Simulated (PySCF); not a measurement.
# SbH3 (stibine) at PBE/STO-3G

What is the vertical ionisation energy of SbH3 (stibine) at PBE/STO-3G? Input form: a Python script.

The results are computed with PySCF 2.14.0.

12 further runs of the same task are left out: 1 that didn't finish, 11 set aside as unsound or not needed.

**1. The molecule**

SbH3: 4 atoms, total charge 0, spin state singlet. SMILES: `[SbH3]`. The coordinates come from a PBE0-D4/def2-TZVP relaxation.

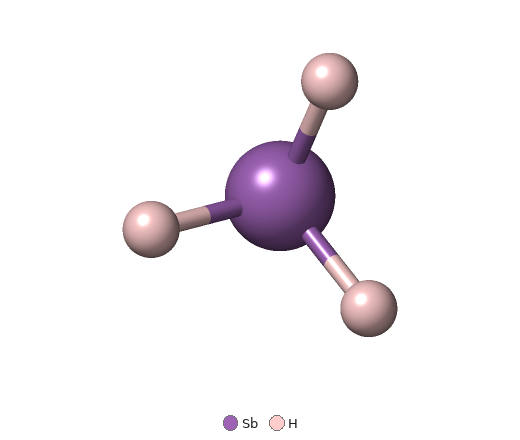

Viewed from a chosen angle; antimony purple, hydrogen pink.

**2. A single-point energy at PBE/STO-3G**

File calc.py:

```python
# [SbH3]
from pyscf import gto, dft

mol = gto.M(
    atom='Sb 0.456300 -0.309800 -0.464500; H 0.843900 0.072200 1.153900; H -1.039100 -0.984400 0.008900; H -0.261000 1.221900 -0.698300',
    basis='sto-3g',
    verbose=3,
    charge=0,
    max_memory=1860,
)

ks = dft.RKS(mol, xc='pbe')
ks.grids.level = 5
ks.conv_tol = 1e-10
ks.kernel()
if not ks.converged:
    ks = ks.newton().run(ks.mo_coeff, ks.mo_occ)

e_tot = ks.e_tot
print('E(%s) = %.9f' % ('PBE', e_tot))
```

The run is started by

```
$ OMP_NUM_THREADS=1 python calc.py
```

The log of the run:

```text
converged SCF energy = -6254.5796837856
E(PBE) = -6254.579683786
```

Run time: 2.3 s. Hardware: 1 thread of Arm Neoverse V2, shared host; peak memory 0.23 GiB.

**3. The doublet cation, same level**

File calc.py:

```python
from pyscf import gto, dft

system = gto.M(
    atom=[
    ('Sb', (0.456300, -0.309800, -0.464500)),
    ('H', (0.843900, 0.072200, 1.153900)),
    ('H', (-1.039100, -0.984400, 0.008900)),
    ('H', (-0.261000, 1.221900, -0.698300)),
],
    max_memory=1860,
    verbose=4,
    charge=1,
    spin=1,
    basis='sto-3g',
)

calc0 = dft.UKS(system)
calc0.xc = 'pbe'
calc0.conv_tol = 1e-10
calc0.grids.level = 5
calc0.kernel()
if not calc0.converged:
    calc0 = calc0.newton().run(calc0.mo_coeff, calc0.mo_occ)

energy = calc0.e_tot
print('Final energy', energy)
```

The run is started by

```
$ OMP_NUM_THREADS=1 python calc.py
```

The log of the run:

```text
PySCF version 2.14.0

[INPUT] num. atoms = 4
[INPUT] num. electrons = 53
[INPUT] charge = 1
[INPUT] spin (= nelec alpha-beta = 2S) = 1
[INPUT] symmetry False subgroup None
[INPUT] Mole.unit = angstrom
[INPUT] Symbol           X                Y                Z      unit          X                Y                Z       unit  Magmom
[INPUT]  1 Sb     0.456300000000  -0.309800000000  -0.464500000000 AA    0.862282030639  -0.585437153390  -0.877777784860 Bohr   0.0
[INPUT]  2 H      0.843900000000   0.072200000000   1.153900000000 AA    1.594739876520   0.136438226194   2.180554975136 Bohr   0.0
[INPUT]  3 H     -1.039100000000  -0.984400000000   0.008900000000 AA   -1.963614416036  -1.860246397022   0.016818562509 Bohr   0.0
[INPUT]  4 H     -0.261000000000   1.221900000000  -0.698300000000 AA   -0.493218518511   2.309056351606  -1.319595752784 Bohr   0.0

nuclear repulsion = 48.0679193862251
number of shells = 14
number of NR pGTOs = 90
number of NR cGTOs = 30
basis = sto-3g
ecp = {}

******** <class 'pyscf.dft.uks.UKS'> ********
method = UKS
initial guess = minao
damping factor = 0
level_shift factor = 0
DIIS = <class 'pyscf.scf.diis.CDIIS'>
diis_start_cycle = 1
diis_space = 8
diis_damp = 0
SCF conv_tol = 1e-10
SCF conv_tol_grad = None
SCF max_cycles = 50
direct_scf = True
direct_scf_tol = 1e-13
number electrons alpha = 27  beta = 26
XC library pyscf.dft.libxc version 7.0.0
    S. Lehtola, C. Steigemann, M. J.T. Oliveira, and M. A.L. Marques.,  SoftwareX 7, 1–5 (2018)
XC functionals = pbe
    J. P. Perdew, K. Burke, and M. Ernzerhof.,  Phys. Rev. Lett. 77, 3865 (1996)
    J. P. Perdew, K. Burke, and M. Ernzerhof.,  Phys. Rev. Lett. 78, 1396 (1997)
    J. P. Perdew, K. Burke, and M. Ernzerhof.,  Phys. Rev. Lett. 77, 3865 (1996)
    J. P. Perdew, K. Burke, and M. Ernzerhof.,  Phys. Rev. Lett. 78, 1396 (1997)
radial grids:
    Treutler-Ahlrichs [JCP 102, 346 (1995); DOI:10.1063/1.469408] (M4) radial grids

becke partition: Becke, JCP 88, 2547 (1988); DOI:10.1063/1.454033
pruning grids: <function nwchem_prune>
grids dens level: 5
symmetrized grids: False
atomic radii adjust function: <function treutler_atomic_radii_adjust>
small_rho_cutoff = 0
Set gradient conv threshold to 1e-05
tot grids = 117624
init E= -6236.5825411348
[... the frontier-level lines of each cycle are left out ...]

cycle= 1 E= -6254.26443434649  delta_E= -17.7  |g|= 0.201  |ddm|= 1.57
cycle= 2 E= -6254.26621765006  delta_E= -0.00178  |g|= 0.164  |ddm|= 0.728
cycle= 3 E= -6254.29806271911  delta_E= -0.0318  |g|= 0.0242  |ddm|= 0.422
cycle= 4 E= -6254.29878131793  delta_E= -0.000719  |g|= 0.000858  |ddm|= 0.054
cycle= 5 E= -6254.29878332262  delta_E= -2e-06  |g|= 0.000272  |ddm|= 0.00374
cycle= 6 E= -6254.29878357681  delta_E= -2.54e-07  |g|= 5.3e-05  |ddm|= 0.00174
cycle= 7 E= -6254.29878358093  delta_E= -4.12e-09  |g|= 1.1e-06  |ddm|= 0.000167
cycle= 8 E= -6254.29878358093  delta_E= -9.09e-13  |g|= 4.26e-07  |ddm|= 4.19e-06
Extra cycle  E= -6254.29878358094  delta_E= -9.09e-12  |g|= 3.72e-07  |ddm|= 2.2e-06
converged SCF energy = -6254.29878358094  <S^2> = 0.75119054  2S+1 = 2.0011902
Final energy -6254.298783580937
```

Wall time 4.2 s (1 thread of Arm Neoverse V2, shared host); peak memory 0.24 GiB.

**4. Outcome**

Level: PBE/STO-3G.

```
                                          quantity           value
                        singlet SbH3: total energy  -6254.57968 Eh
                       singlet SbH3: dipole moment          1.09 D
                         singlet SbH3: HOMO energy        -3.45 eV
                         singlet SbH3: LUMO energy         3.79 eV
                       singlet SbH3: HOMO–LUMO gap         7.24 eV
                      doublet cation: total energy  -6254.29878 Eh
doublet cation: HOMO energy (highest over α and β)       -13.37 eV
 doublet cation: LUMO energy (lowest over α and β)       -11.63 eV
                              doublet cation: ⟨S²⟩           0.751
vertical ionisation energy (to the doublet cation)        7.644 eV
```

**Reading.** Removing an electron at fixed nuclei costs 7.64 eV (738 kJ/mol). The negative HOMO energy of the first species, 3.45 eV, lies 4.20 eV below that difference. In a minimal basis such a difference can be off by several eV, whatever the method. Relativity is left out (singlet SbH3) although the molecule holds a heavy atom. Relativity is left out (doublet cation) although the molecule holds a heavy atom.
